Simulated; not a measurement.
# AlMgH3O: single-point calculation

System: AlMgH3O.
Method: RKS wB97M-V/def2-TZVPP.

The geometry comes from this level: PBE0-D4/def2-TZVP.

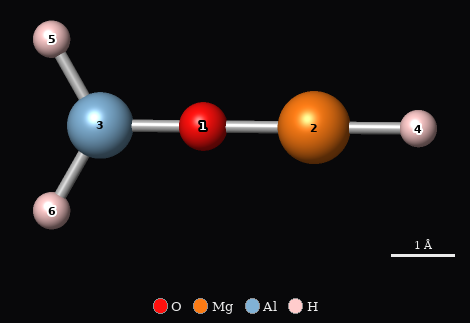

The structure as given in the input (ball-and-stick view, seen at an oblique angle; atoms are numbered from 1 in the order of the input). Sticks mark near contacts. Bond lengths as drawn: Al–H 1.59 Å, Al–O 1.67 Å, H–Mg 1.69 Å and Mg–O 1.80 Å.

Results in brief

- outcome: converged
- total energy: −14138.7100 eV
- SCF solution under orbital rotations: stable
- hardware: 2 threads of Arm Neoverse V1, 23 GiB of memory available, shared host
- wall time: 7.5 s (CPU time 14 s)
- peak memory: 0.35 GiB

The input
```yaml
crystal:
  periodic: [false, false, false]
  atoms:
    - {symbol: O, position_ang: [0.349575, 0.046446, 0.438066]}
    - {symbol: Mg, position_ang: [0.208308, -1.691521, 0.878972]}
    - {symbol: Al, position_ang: [0.473291, 1.662094, 0.023677]}
    - {symbol: H, position_ang: [0.074612, -3.325443, 1.292892]}
    - {symbol: H, position_ang: [1.249837, 2.081243, -1.298595]}
    - {symbol: H, position_ang: [-0.186240, 2.769116, 0.954614]}
basis:
  gaussian: {orbitals: def2-TZVPP}
hamiltonian: {xc: {name: wB97M-V}}
```

Run as:
```bash
dft run in.yaml --threads 2 --pin off --events-out ev --progress --plain --max-ram 4352MiB
```

Output
```
Functional definition: wB97M-V
  name "wB97M-V"
  cite "Mardirossian & Head-Gordon, J. Chem. Phys. 144, 214110 (2016) doi:10.1063/1.4952647"
  cite "Becke, J. Chem. Phys. 107, 8554 (1997) doi:10.1063/1.475007"
  cite "Vydrov & Van Voorhis, J. Chem. Phys. 133, 244103 (2010) doi:10.1063/1.3521275"
  # Of w^i u^j: cxij and so on, Table III.
  parameter omega = 0.3/bohr
  parameter cx = 0.15
  parameter cx01 = 1.007
  parameter cx10 = 0.259
  parameter css00 = 0.443
  parameter css04 = -1.437
  parameter css10 = -4.535
  parameter css20 = -3.390
  parameter css43 = 4.278
  parameter cos00 = 1.000
  parameter cos10 = 1.358
  parameter cos20 = 2.924
  parameter cos21 = -8.812
  parameter cos60 = -1.390
  parameter cos61 = 9.142
  parameter b = 6.0
  parameter c = 0.01
  gx(w, u) = 1 - cx + cx01*u + cx10*w
  gss(w, u) = css00 + css04*u^4 + css10*w + css20*w^2 + css43*w^4*u^3
  gos(w, u) = cos00 + cos10*w + (cos20 + cos21*u)*w^2 + (cos60 + cos61*u)*w^6
  exchange = spin_sum(e_x_unif_sr(omega)*gx(b97_w, b97_u_x)) + cx*exact_x_sr(omega) + exact_x_lr(omega)
  correlation = spin_sum(e_c_pw_mod_same_spin*gss(b97_w, b97_u_same))
      + integral(e_c_pw_mod_opposite_spin*gos(b97_w_opposite, b97_u_opposite)) + vv10(b, c)
888 factors; their error is unknown
227 factors; integrals over basis functions are off by at most 3.9e-5 eV
mean field evaluation 1: about -14131.4635 eV, gradient 6.4e1 eV
mean field evaluation 2: about -14119.6202 eV, gradient 1.0e2 eV
mean field evaluation 4: about -14138.6873 eV, gradient 7.6e-1 eV
mean field evaluation 8: about -14138.7099 eV, gradient 1.3e-1 eV
mean field -14138.70989721 eV, -519.5880051608 hartree, gradient 4.9e-5 eV, S^2 0.000000; 0 other end points of the search recorded, 0 dependent functions left out
reference -14138.70995969 eV, -519.5880074566 hartree; 18, 18 occupied and 129, 129 virtual orbitals, 888 factors
Total energy: -14138.70995969 eV, -519.5880074566 hartree
```
